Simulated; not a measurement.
Input of the run:

```
crystal:
  lattice:
    - [1.9475001081, 1.1243897117, 6.5433295978]
    - [-1.9475001081, 1.1243897117, 6.5433295978]
    - [0.0, -2.2487794233, 6.5433295978]
  atoms:
    - { symbol: Ni, position: [0.0, 0.0, 0.0], spin: 2.0 }
    - { symbol: I, position: [0.25, 0.25, 0.25] }
    - { symbol: I, position: [0.75, 0.75, 0.75] }
basis:
  ecutwfc: 420
  ecutrho_ratio: 4
kpoints:
  mp_grid: { grid: [4, 4, 4] }
hamiltonian:
  xc: pbe
  hubbard: { sites: [{ species: Ni, l: d, u_eff: 6.2 }] }
scf:
  occupations: { method: gaussian, width: 0.05 }
output:
  forces: true
  stress: true
  eigenvalues: true
  populations: true
  hubbard: { sites: [{ species: Ni, l: d }] }
magnetization:
  spin_polarized: true
```

Launched with:
```bash
dft run input.yaml --threads 4 --pin off --max-ram 9216MiB --backend cpu --events-out ev --progress --plain --runs-dir out
```

How will the Ni d shell be filled?

Counting eigenvalues over 0.6 as filled, Ni has 8 filled d states (d⁸), 5 up and 3 down; the eigenvalues sum to 8.5. The small eigenvalues come from mixing with neighbours' orbitals.

The atoms aren't at rest in this cell (largest force 0.5 eV/Å), so the relaxed material can differ. The k mesh is coarse for this system. Open shells can settle in several states, and this one need not be the lowest.

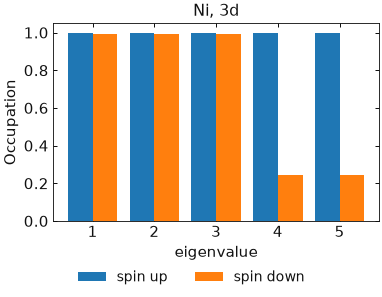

Eigenvalues of the local occupation matrix of the d shell (Löwdin-orthogonalised atomic projectors).

Cost: a run of the PBE+U single point behind this (3 atoms in its input) needed 6.6 s of wall time on 4 threads of Arm Neoverse V2, with a peak memory of 0.54 GiB. The host was shared, and the program was a development build.
